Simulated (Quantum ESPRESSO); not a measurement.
# Lattice vibrations of Si along high-symmetry lines

Si, hexagonal, space group P6₃/mmc (No. 194); a = 3.805 Å and c = 12.501 Å. Frequencies computed with LDA in Quantum ESPRESSO by density-functional perturbation theory on 3 × 3 × 1 wavevectors (a plane-wave cutoff of 435 eV and 9 × 9 × 4 k-points), at the computed lattice constants.

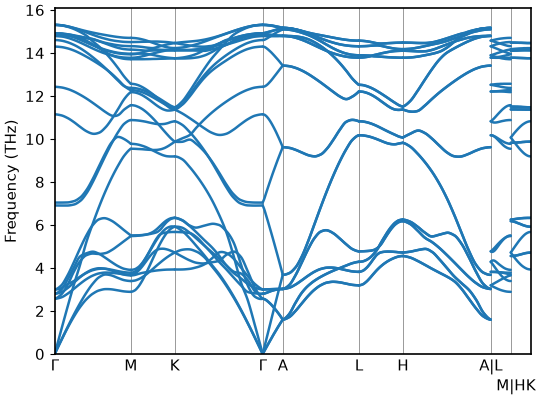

24 branches are drawn, three for each of the eight atoms of the primitive cell. The top of the dispersion is 15.31 THz, reached at Γ. Along Γ–A, for example, the two lowest branches coincide: they are the transverse acoustic pair, which reaches 1.60 THz at A. The slopes of the acoustic branches next to Γ give speeds of sound towards M of 4.8 km/s for the two transverse waves and 8.6 km/s for the longitudinal one.

Si normally takes another structure (Fd3̄m). Along one cell axis the force constants reach over a single cell, so the dispersion in that direction is only rough.

Measured cost of this study's runs, whether or not they are used above (LDA, Si, 8 atoms, k-mesh 9×9×4, cutoff 32 Ry), on shared hosts:

| program | run | q-mesh | hardware | wall time |
| --- | --- | --- | --- | --- |
| Quantum ESPRESSO's pw.x | SCF | – | 4 MPI ranks of Arm Neoverse V2 | 13 s |
| Quantum ESPRESSO's ph.x | phonons by linear response | 3×3×1 | 4 MPI ranks of Arm Neoverse V2 | 67 min |
| Quantum ESPRESSO's matdyn.x | phonon dispersion | 3×3×1 | 1 thread of Arm Neoverse V2 | 0.58 s |

Each time is that of one step. Some steps read the files of earlier runs, which need not all be listed here.

[This study's Quantum ESPRESSO runs used version 7.5.]
